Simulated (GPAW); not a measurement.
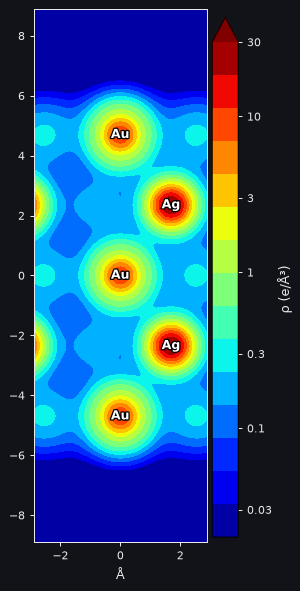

Figure 1: Ag₂Au₃ (slab). Valence pseudo-density on the (110) plane of the calculation cell, a cut from vacuum to vacuum.

These are results of Kohn-Sham DFT of a periodic cell, PBE, GPAW PAW data sets (gpaw-data 1.2.1) (GPAW), not measurements.

The calculation's input:

```
import numpy as np
from ase import Atoms
from ase.dft.bandgap import bandgap
from ase.io import write
from ase.units import Bohr
from gpaw import GPAW, PW
from gpaw.elf import elf_from_dft_calculation

atoms = Atoms(['Au', 'Ag', 'Au', 'Ag', 'Au'],
              cell=[[2.9351665953, 0, 0.0],
                    [-1.4675832976, 2.5419288359, 0.0],
                    [0.0, 0.0, 24.3938101]],
              scaled_positions=[[0.66666667, 0.33333334, 0.3074550457],
                                [0.0, 0.0, 0.4037275229],
                                [0.66666667, 0.33333334, 0.5],
                                [0.0, 0.0, 0.5962724771],
                                [0.66666667, 0.33333334, 0.6925449543]],
              pbc=True)
atoms.pbc = (True, True, False)

calc = GPAW(mode=PW(450),
            xc='PBE',
            kpts={'size': (10, 10, 1), 'gamma': True},
            occupations={'name': 'fermi-dirac', 'width': 0.05},
            nbands=59,
            convergence={'density': 1e-05, 'energy': 1e-05},
            maxiter=150,
            poissonsolver={'dipolelayer': 'xy'},
            txt='gpaw.txt')
atoms.calc = calc
energy = atoms.get_potential_energy()
forces = atoms.get_forces()
calc.write('gs.gpw')
write('result.traj', atoms)
print(f'Energy: {energy:.6f} eV')
print('Forces (eV/A):')
print(forces.round(4))
print('Fermi level:', round(calc.get_fermi_level(), 4), 'eV')
print(f'Gap: {bandgap(calc)[0]:.4f} eV, direct: {bandgap(calc, direct=True)[0]:.4f} eV')

v = calc.get_electrostatic_potential().mean(axis=(0, 1))
z = np.arange(len(v)) * atoms.cell[2, 2] / len(v)
ef = calc.get_fermi_level()
np.savetxt('planar.dat', np.c_[z, v], fmt='%.4f')
below, above = np.interp([1.5, atoms.cell[2, 2] - 1.5], z, v) - ef
print(f'Work functions: bottom {below:.4f} eV, top {above:.4f} eV')
print('Dipole moment:', *calc.get_dipole_moment().round(5), 'e A')

# fields on the real-space grid
write('density.cube', atoms, data=calc.get_pseudo_density() * Bohr**3)
write('potential.cube', atoms, data=calc.get_electrostatic_potential())
write('elf.cube', atoms, data=elf_from_dft_calculation(calc).data)
```

Launched as:

```sh
OMP_NUM_THREADS=1 python run.py
```

Read the bonding off the picture.

The plane passes through Au and Ag nuclei.
Ag–Au (2.90 Å): ρ at the midpoint is about 0.24 e/Å³.
The density dies away to nearly zero in the vacuum.

The PBE single point behind this (5 atoms in its input) took 76 s (wall time) on one thread of Arm Neoverse V2. The host was shared with other jobs, which can slow a run.
